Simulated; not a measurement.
**Single-point calculation, with input and output: CH$_{4}$OSi$_{2}$**

- system: CH$_{4}$OSi$_{2}$
- method: RKS PBE-D4/def2-TZVPP

The geometry is a minimum found at another level. The geometry comes from this level: PBE0-D4/def2-TZVP.

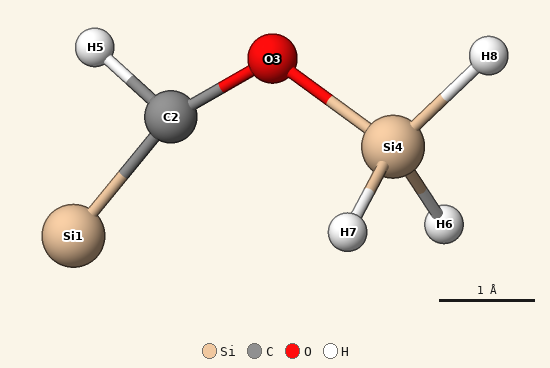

*The structure as given in the input (ball-and-stick view, seen at a tilt; atoms are numbered from 1 in the order of the input).*

Bond lengths as drawn: C–H 1.14 Å, C–O 1.34 Å, C–Si 1.70 Å, H–Si 1.48 to 1.49 Å and O–Si 1.67 Å.

### The input
```yaml
crystal:
  periodic: [false, false, false]
  atoms:
    - {symbol: Si, position_ang: [0.334832, 2.641038, -0.239209]}
    - {symbol: C, position_ang: [-0.144495, 1.098969, -0.767377]}
    - {symbol: O, position_ang: [-0.357096, -0.220919, -0.756870]}
    - {symbol: Si, position_ang: [0.073401, -1.092496, 0.595947]}
    - {symbol: H, position_ang: [-0.479358, 1.590898, -1.737952]}
    - {symbol: H, position_ang: [-0.675275, -0.580837, 1.772045]}
    - {symbol: H, position_ang: [1.530939, -0.941290, 0.837600]}
    - {symbol: H, position_ang: [-0.282958, -2.495362, 0.295815]}
basis:
  gaussian: {orbitals: def2-TZVPP}
hamiltonian: {xc: pbe, dispersion: d4}
```

Command:
```bash
dft run in.yaml --threads 2 --pin off --events-out ev --progress --plain --max-ram 4352MiB
```

### Output
```
Functional definition: PBE
  name "PBE"
  cite "Perdew, Burke & Ernzerhof, Phys. Rev. Lett. 77, 3865 (1996) doi:10.1103/PhysRevLett.77.3865"
  parent pbe
  parameter kappa = 0.804
  parameter beta = 0.06672455060314922
  exchange = pbe_x(kappa = kappa, mu = beta*pi^2/3)
  correlation = pbe_c(beta = beta)
1143 factors; their error is unknown
mean field evaluation 1: about -18878.3661 eV, gradient 7.7e1 eV
mean field evaluation 2: about -18706.4633 eV, gradient 2.3e2 eV
mean field evaluation 4: about -18889.9357 eV, gradient 3.6e1 eV
mean field evaluation 8: about -18892.2867 eV, gradient 1.1e-1 eV
mean field evaluation 16: about -18892.2518 eV, gradient 2.3e-4 eV
mean field -18892.25181323 eV, -694.2774485081 hartree, gradient 1.9e-5 eV, S^2 0.000000; 0 other end points of the search recorded, 0 dependent functions left out
reference -18892.25185484 eV, -694.2774500371 hartree; 23, 23 occupied and 179, 179 virtual orbitals, 1143 factors
Total energy: -18892.44362469 eV, -694.2844974491 hartree
```

### Results in brief

| quantity | value |
| --- | --- |
| outcome | converged |
| total energy | −18892.4436 eV |
| mean-field energy | −18892.2519 eV |
| dispersion energy | −0.1918 eV |
| SCF solution under orbital rotations | stable |
| hardware | 2 threads of Arm Neoverse V2, 23 GiB of memory available, shared host |
| wall time | 2.4 s (CPU time 4.5 s) |
| peak memory | 0.22 GiB |
